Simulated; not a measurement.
# Relaxation around Sb on the O site in MgO

Sb on the O site in MgO, a crystal with space group Fm3̄m: charge state −1, in a supercell of 54 atoms. The atoms were relaxed with r²SCAN.

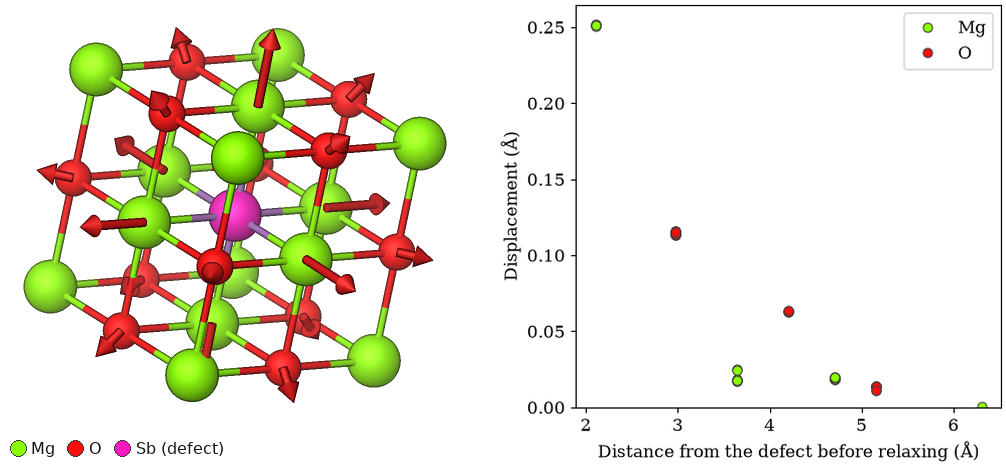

Left: the surroundings of the defect before relaxing, with arrows 6 times as long as the displacements. Right: how far each other atom moves.

The nearest neighbours of the Sb atom are six Mg. Their distance from it grows from 2.10 to 2.36 Å on average. The largest displacement of another atom is 0.25 Å; beyond 4.5 Å, half the shortest distance between a defect and its periodic image, no atom moves by more than 0.03 Å.

Cost of the run (relaxation of atoms, r2SCAN, Mg27SbO26, 54 atoms, charge -1, k-mesh 1×1×1, cutoff 500 eV): 67 s of wall time on 4 threads of Arm Neoverse V1, shared host.
